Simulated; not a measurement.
# C on the O site in ScOF: how the atoms around it move

C on the O site in ScOF, a crystal with space group P2₁/c: neutral, in a supercell of 48 atoms whose total spin moment was set to 2 μB. The atoms were relaxed with r²SCAN.

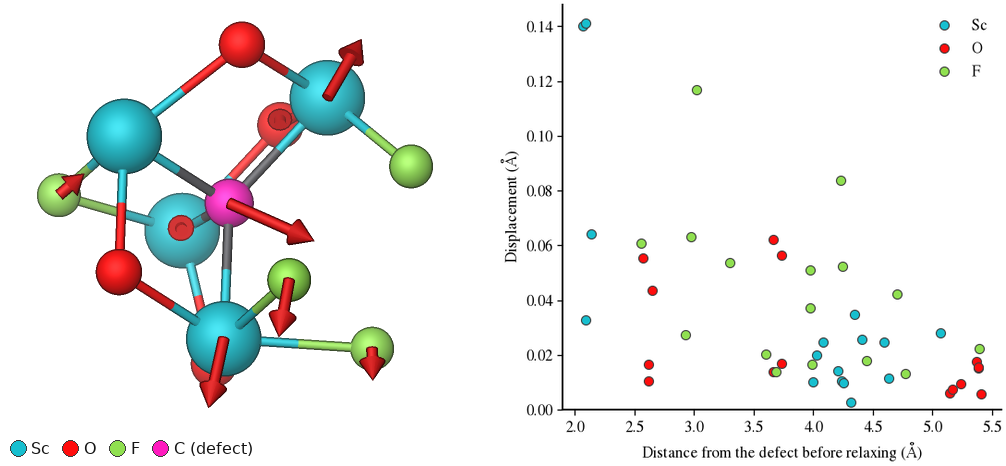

Left: the surroundings of the defect before relaxing, with arrows 8 times as long as the displacements. Right: how far each other atom moves.

The nearest neighbours of the C atom are four Sc. Their distance from it grows from 2.10 to 2.21 Å on average. C itself leaves the site's centre by 0.18 Å. The largest displacement of another atom is 0.14 Å; beyond 4.2 Å, half the shortest distance between a defect and its periodic image, no atom moves by more than 0.09 Å.

Run time: 2.5 min on 4 threads of Arm Neoverse V2, shared host (relaxation of atoms, r2SCAN, spin-polarised, Sc16CO15F16, 48 atoms, k-mesh 1×1×1, cutoff 500 eV).
